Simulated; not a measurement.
SiH4: geometry relaxation

The run: geometry relaxation of SiH4. Method and program: RKS PBE0-D4/def2-TZVP.

Figures and captions count atoms from 1; the log counts them from 0 in places.

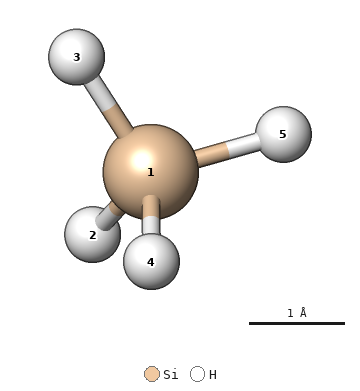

Fig. 1: The input geometry (ball-and-stick view, seen at an oblique angle; atoms are numbered from 1 in the order of the input). Bond lengths as drawn: H–Si 1.48 to 1.49 Å.

Key numbers:

- outcome: converged
- total energy: −7939.1200 eV
- mean-field energy: −7939.0854 eV
- dispersion energy: −0.0346 eV
- SCF solution under orbital rotations: stable
- largest force (length of the vector) at the end: 0.005 eV/Å
- dipole moment: 0.00 D
- hardware: 8 threads of Arm Neoverse V2, 23 GiB of memory available, shared host
- wall time: 0.6 s (CPU time 2.7 s)
- peak memory: 0.6 GiB

Input:
```yaml
crystal:
  periodic: [false, false, false]
  atoms:
    - {symbol: Si, position_ang: [0.298220, -2.758903, 0.341423]}
    - {symbol: H, position_ang: [0.539832, -2.040762, -0.934689]}
    - {symbol: H, position_ang: [1.384151, -2.445441, 1.304446]}
    - {symbol: H, position_ang: [-1.005935, -2.338724, 0.912716]}
    - {symbol: H, position_ang: [0.276523, -4.223307, 0.090317]}
basis:
  gaussian: {orbitals: def2-TZVP}
hamiltonian: {xc: pbe0, dispersion: d4}
relax: {f_tol: 0.005, max_steps: 200}
```

Command:
```bash
dft run in.yaml --threads 8 --pin off --events-out ev --progress --plain --max-ram 19148MiB
```

Log:
```
Functional definition: PBE0
  name "PBE0"
  cite "Adamo & Barone, J. Chem. Phys. 110, 6158 (1999) doi:10.1063/1.478522"
  cite "Perdew, Burke & Ernzerhof, Phys. Rev. Lett. 77, 3865 (1996) doi:10.1103/PhysRevLett.77.3865"
  parent pbe
  parameter a = 0.25
  parameter kappa = 0.804
  parameter beta = 0.06672455060314922
  exchange = (1 - a)*pbe_x(kappa = kappa, mu = beta*pi^2/3) + a*exact_x
  correlation = pbe_c(beta = beta)
444 factors; their error is unknown
mean field evaluation 1: about -7938.7879 eV, gradient 8.5e0 eV
mean field evaluation 2: about -7939.0064 eV, gradient 3.9e0 eV
mean field evaluation 4: about -7939.0510 eV, gradient 7.9e-2 eV
mean field evaluation 8: about -7939.0853 eV, gradient 4.3e-4 eV
mean field -7939.08529668 eV, -291.7560033477 hartree, gradient 7.8e-5 eV, S^2 0.000000; 0 other end points of the search recorded, 0 dependent functions left out
the calculation of the forces begins
reference -7939.08532298 eV, -291.7560043142 hartree; 9, 9 occupied and 52, 52 virtual orbitals, 444 factors
relax step   1: F+E_penalty+E_count = -7939.11987831 eV  Δ(F+E_penalty+E_count) = +0.000e0 eV  max|allowed force component| = 5.301e-2 eV/Å  Δτ_max = 0.0000 Å  (17 SCF iters, accepted)
these checks for a lower state are left out or cut short: starts, cluster_reference, orbital_swaps, neighbouring_geometries, increment
444 factors; their error is unknown
mean field evaluation 16: about -7939.0854 eV, gradient 2.0e-5 eV
mean field -7939.08539419 eV, -291.7560069312 hartree, gradient 2.0e-5 eV, S^2 0.000000; 0 other end points of the search recorded, 0 dependent functions left out
the calculation of the forces begins
reference -7939.08542049 eV, -291.7560078977 hartree; 9, 9 occupied and 52, 52 virtual orbitals, 444 factors
relax step   2: F+E_penalty+E_count = -7939.11997567 eV  Δ(F+E_penalty+E_count) = -9.736e-5 eV  max|allowed force component| = 7.655e-3 eV/Å  Δτ_max = 0.0033 Å  (17 SCF iters, accepted)
these checks for a lower state are left out or cut short: starts, cluster_reference, orbital_swaps, neighbouring_geometries, increment
444 factors; their error is unknown
mean field -7939.08539855 eV, -291.7560070913 hartree, gradient 3.6e-5 eV, S^2 0.000000; 0 other end points of the search recorded, 0 dependent functions left out
the calculation of the forces begins
reference -7939.08542485 eV, -291.7560080577 hartree; 9, 9 occupied and 52, 52 virtual orbitals, 444 factors
relax step   3: F+E_penalty+E_count = -7939.11997958 eV  Δ(F+E_penalty+E_count) = -3.905e-6 eV  max|allowed force component| = 4.624e-3 eV/Å  Δτ_max = 0.0010 Å  (14 SCF iters, accepted)
```

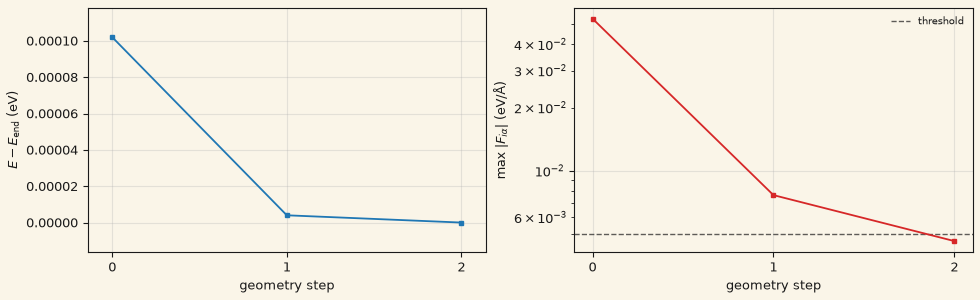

Fig. 2: Progress of the relaxation, step by step (the first geometry is step 0 here and step 1 in the log). No atom moves by more than 0.005 Å after the best rigid fit. The energy falls by next to nothing (0.0 eV) in 2 geometry steps. The largest force component goes from 0.053 to 0.0046 eV/Å.

```
444 factors; their error is unknown
mean field -7939.08539855 eV, -291.7560070913 hartree, gradient 3.6e-5 eV, S^2 0.000000; 1 other end points of the search recorded, 0 dependent functions left out
the calculation of the forces begins
reference -7939.08542485 eV, -291.7560080577 hartree; 9, 9 occupied and 52, 52 virtual orbitals, 444 factors
Total energy: -7939.12000588 eV, -291.7572788871 hartree
Atom 0 at     0.298559    -2.761437     0.342844 Å, force    -0.000008     0.000052     0.000025 eV/Å
Atom 1 at     0.539528    -2.041102    -0.932587 Å, force     0.000800     0.002301    -0.004162 eV/Å
Atom 2 at     1.384420    -2.443093     1.303703 Å, force     0.003465     0.000963     0.003074 eV/Å
Atom 3 at    -1.005493    -2.337702     0.911683 Å, force    -0.004190     0.001307     0.001847 eV/Å
Atom 4 at     0.275777    -4.223803     0.088569 Å, force    -0.000067    -0.004624    -0.000784 eV/Å
Dipole moment:     0.000001    -0.000009     0.000001 e Å
```

Trajectory as extended XYZ (Å, eV, eV/Å), 3 frames, from step=1 to step=3:
```
5
Properties=species:S:1:pos:R:3:forces:R:3 step=1 energy=-7939.11988
Si    0.2982   -2.7589    0.3414    0.0071  -0.0530   0.0225
H     0.5398   -2.0408   -0.9347   -0.0002   0.0092  -0.0045
H     1.3842   -2.4454    1.3044   -0.0008   0.0134  -0.0066
H    -1.0059   -2.3387    0.9127   -0.0030   0.0103  -0.0051
H     0.2765   -4.2233    0.0903   -0.0031   0.0202  -0.0064
5
Properties=species:S:1:pos:R:3:forces:R:3 step=2 energy=-7939.11998
Si    0.2986   -2.7617    0.3431    0.0006  -0.0046  -0.0001
H     0.5394   -2.0411   -0.9322    0.0013   0.0017  -0.0054
H     1.3848   -2.4424    1.3038   -0.0014  -0.0033   0.0000
H    -1.0056   -2.3373    0.9115   -0.0013  -0.0015   0.0020
H     0.2756   -4.2246    0.0880    0.0008   0.0077   0.0035
5
Properties=species:S:1:pos:R:3:forces:R:3 step=3 energy=-7939.11998
Si    0.2986   -2.7614    0.3428    0.0000   0.0001   0.0000
H     0.5395   -2.0411   -0.9326    0.0008   0.0023  -0.0042
H     1.3844   -2.4431    1.3037    0.0035   0.0010   0.0031
H    -1.0055   -2.3377    0.9117   -0.0042   0.0013   0.0018
H     0.2758   -4.2238    0.0886   -0.0001  -0.0046  -0.0008
```
